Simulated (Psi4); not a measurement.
# revPBE/aug-cc-pVTZ run of HNC (hydrogen isocyanide)

What is the vertical electron affinity of HNC (hydrogen isocyanide) at revPBE/aug-cc-pVTZ? 

Program for the calculation: Psi4 1.11.

3 further runs of the same task are left out: 1 that didn't finish, 2 set aside as unsound or not needed. Runs told in other sessions of the task aren't counted.

**Experimental background.**

From NIST CCCBDB, for the gas: dipole moment 3.05 D.

The runs below are set against these values where they give the same quantity.

## (1) Starting point

HNC: 3 atoms, total charge 0, spin state singlet. As SMILES, `[C-]#[NH+]`. The coordinates come from a PBE0-D4/def2-TZVP relaxation.

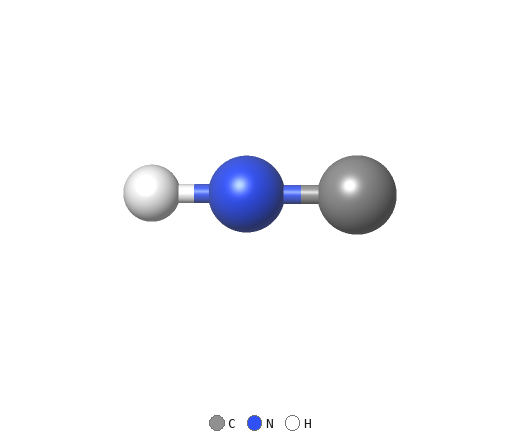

The structure, seen from a chosen angle (carbon grey, nitrogen blue, hydrogen white).

## (2) A single-point energy at revPBE/aug-cc-pVTZ

File chn.dat:

```
memory 2200 MB

molecule mol {
  0 1
  C     -0.623470     0.883520    -0.241540
  N      0.031410    -0.044070     0.012200
  H      0.592060    -0.839450     0.229340
  symmetry c1
}

set globals {
  basis                aug-cc-pVTZ
  puream               true
  e_convergence        1e-09
  d_convergence        1e-08
  scf_type             pk
  dft_radial_points    99
  dft_spherical_points 590
}

energy_value, wavefunction = energy("revpbe", return_wfn=True)
oeprop(wavefunction, "MULLIKEN_CHARGES", "MAYER_INDICES", "WIBERG_LOWDIN_INDICES")
```

Started as:

```bash
psi4 -i chn.dat -o chn.out -n 1
```

chn.out, cut to the lines that bear on the results:

```text
[...]
  Running in c1 symmetry.
[...]
  Nuclear repulsion =   24.287414571477516
[...]
  Multiplicity = 1
[...]
  Nalpha       = 7
  Nbeta        = 7
[...]
    Number of basis functions: 115
[...]
   @RKS iter   1:   -93.19645944542054   -2.74925e-01   6.27825e-03 ADIIS/DIIS
[...]
   @RKS iter  10:   -93.41310641977761   -8.95284e-13   4.75328e-09 DIIS
[...]
    Orbital Energies [Eh]
    ---------------------
    Doubly Occupied:
       1A    -14.043402     2A     -9.949277     3A     -0.877547
       4A     -0.616049     5A     -0.346494     6A     -0.346494
       7A     -0.277933
[...]
  @RKS Final Energy:   -93.41310641977761
   => Energetics <=
    Nuclear Repulsion Energy =             24.2874145714775160
    One-Electron Energy =                -173.3944276500133412
    Two-Electron Energy =                  68.2719641841562321
    DFT Exchange-Correlation Energy =     -12.5780575253980036
    Empirical Dispersion Energy =           0.0000000000000000
    VV10 Nonlocal Energy =                  0.0000000000000000
    Total Energy =                        -93.4131064197776055
[...]
 Multipole Moments:
 ------------------------------------------------------------------------------------
     Multipole            Electronic (a.u.)      Nuclear  (a.u.)        Total (a.u.)
 ------------------------------------------------------------------------------------
 L = 1.  Multiply by 2.5417464519 to convert [e a0] to [Debye]
 Dipole X            :         -0.0974410            0.8312849            0.7338439
 Dipole Y            :          0.1296184           -1.1052905           -0.9756721
 Dipole Z            :          0.0000000            0.0000000            0.0000000
 Magnitude           :                                                    1.2208452
[...]
  Mulliken Charges: (a.u.)
   Center  Symbol    Alpha    Beta     Spin     Total
       1     C     3.10887  3.10887  0.00000 -0.21774
       2     N     3.49117  3.49117  0.00000  0.01767
       3     H     0.39996  0.39996  0.00000  0.20008
   Total alpha =  7.00000, Total beta =  7.00000, Total charge =  0.00000
  Mayer Bond Indices:
[...]
```

It took 8.4 s on 1 thread of Intel Xeon 6975P-C (Granite Rapids), shared host; peak memory 0.75 GiB.

## (3) The doublet anion, same level

File chn.xyz:

```xyz
3
CHN
C     -0.623470     0.883520    -0.241540
N      0.031410    -0.044070     0.012200
H      0.592060    -0.839450     0.229340
```

File chn.py:

```python
import psi4

psi4.set_memory('2200 MB')
psi4.set_num_threads(1)
psi4.set_output_file('output.dat', False)

with open('chn.xyz') as f:
    atoms = ''.join(f.readlines()[2:])
molecule = psi4.geometry('-1 2\n' + atoms + 'symmetry c1')

options = {'basis': 'aug-cc-pVTZ', 'reference': 'uks', 'puream': True, 'e_convergence': 1e-09, 'd_convergence': 1e-08, 'scf_type': 'pk', 'dft_radial_points': 99, 'dft_spherical_points': 590, 'maxiter': 100}
psi4.set_options(options)

e, wfn = psi4.energy('revpbe', return_wfn=True)
psi4.oeprop(wfn, 'LOWDIN_CHARGES', 'WIBERG_LOWDIN_INDICES', 'MAYER_INDICES')
print(f'revpbe energy: {e:.10f} Eh')
for k, v in sorted(psi4.core.scalar_variables().items()):
    print(f'{k:45s} {v:18.10f}')
```

Started as:

```bash
python chn.py
```

output.dat, cut to the lines that bear on the results:

```text
[...]
  Running in c1 symmetry.
[...]
  Nuclear repulsion =   24.287414571477516
[...]
  Multiplicity = 2
[...]
  Nalpha       = 8
  Nbeta        = 7
[...]
    Number of basis functions: 115
[...]
   @UKS iter   1:   -92.80622460510352    1.15310e-01   8.63111e-03 DIIS/ADIIS
[...]
   @UKS iter  14:   -93.40192557889229   -3.99325e-12   2.32193e-09 DIIS
[...]
   @S^2 Observed:                7.500289493E-01
[...]
    Orbital Energies [Eh]
    ---------------------
    Alpha Occupied:
       1A    -13.908478     2A     -9.816427     3A     -0.742572
       4A     -0.474060     5A     -0.213237     6A     -0.213237
       7A     -0.155218     8A      0.062054
    Alpha Virtual:
       9A      0.095046    10A      0.095046    11A      0.125106
      12A      0.141230    13A      0.141230    14A      0.151170
      15A      0.160620    16A      0.190518    17A      0.190518
      18A      0.268903    19A      0.308297    20A      0.326714
      21A      0.326714    22A      0.344205    23A      0.344205
      24A      0.382415    25A      0.425765    26A      0.431547
[...]
  @UKS Final Energy:   -93.40192557889229
   => Energetics <=
    Nuclear Repulsion Energy =             24.2874145714775160
    One-Electron Energy =                -175.2484902340294184
    Two-Electron Energy =                  70.2196187351051719
    DFT Exchange-Correlation Energy =     -12.6604686514455516
    Empirical Dispersion Energy =           0.0000000000000000
    VV10 Nonlocal Energy =                  0.0000000000000000
    Total Energy =                        -93.4019255788922891
  UHF NO Occupations:
  HONO-2 :    6  A 1.9999968
  HONO-1 :    7  A 1.9999936
[...]
 Multipole Moments:
 ------------------------------------------------------------------------------------
     Multipole            Electronic (a.u.)      Nuclear  (a.u.)        Total (a.u.)
 ------------------------------------------------------------------------------------
 L = 1.  Multiply by 2.5417464519 to convert [e a0] to [Debye]
 Dipole X            :         -3.1045712            0.8312849           -2.2732863
 Dipole Y            :          4.1295439           -1.1052905            3.0242534
 Dipole Z            :         -0.0000000            0.0000000           -0.0000000
 Magnitude           :                                                    3.7833767
[...]
```

On the terminal:

```text
revpbe energy: -93.4019255789 Eh
CURRENT ENERGY                                    -93.4019255789
CURRENT REFERENCE ENERGY                          -93.4019255789
DD SOLVATION ENERGY                                 0.0000000000
DFT FUNCTIONAL TOTAL ENERGY                       -93.4019255789
DFT TOTAL ENERGY                                  -93.4019255789
DFT VV10 ENERGY                                     0.0000000000
DFT XC ENERGY                                     -12.6604686514
GRID ELECTRONS ALPHA                                8.0006183849
GRID ELECTRONS BETA                                 7.0000000325
GRID ELECTRONS TOTAL                               15.0006184174
NUCLEAR REPULSION ENERGY                           24.2874145715
ONE-ELECTRON ENERGY                              -175.2484902340
PCM POLARIZATION ENERGY                             0.0000000000
PE ENERGY                                           0.0000000000
SCF ITERATION ENERGY                              -93.4019255789
SCF ITERATIONS                                     14.0000000000
SCF TOTAL ENERGY                                  -93.4019255789
TWO-ELECTRON ENERGY                                70.2196187351
XC GRID RADIAL POINTS                              99.0000000000
XC GRID SPHERICAL POINTS                          590.0000000000
XC GRID TOTAL POINTS                           171402.0000000000
```

It took 15 s on 1 thread of Intel Xeon 6975P-C (Granite Rapids), shared host; peak memory 0.75 GiB.

## (4) What came out

At revPBE/aug-cc-pVTZ:

| quantity | value |
| --- | --- |
| singlet HNC: total energy | -93.41311 Eh |
| singlet HNC: dipole moment | 3.10 D |
| singlet HNC: HOMO energy | -7.56 eV |
| singlet HNC: LUMO energy | -0.82 eV |
| singlet HNC: HOMO–LUMO gap | 6.74 eV |
| doublet anion: total energy | -93.40193 Eh |
| doublet anion: HOMO energy (highest over α and β) | 1.69 eV |
| doublet anion: LUMO energy (lowest over α and β) | 2.59 eV |
| doublet anion: ⟨S²⟩ | 0.750 |
| vertical electron affinity (to the doublet anion) | -0.304 eV |

In words: The anion lies 0.30 eV (7.0 kcal/mol) above the neutral: the electron isn't bound at this level, and such a value depends on the basis. Mulliken charges (singlet HNC) run from -0.22 on C1 to +0.20 on H3; in a basis this large or diffuse they mean little. At revPBE/aug-cc-pVTZ: The measured dipole moment is 3.05 D (NIST CCCBDB); the computed value is 0.05 D (1.7 %) too high. The HOMO (doublet anion) lies at positive energy, 1.69 eV, from the functional's self-interaction, a short basis or an electron that isn't bound; only total energies against the neutral tell.
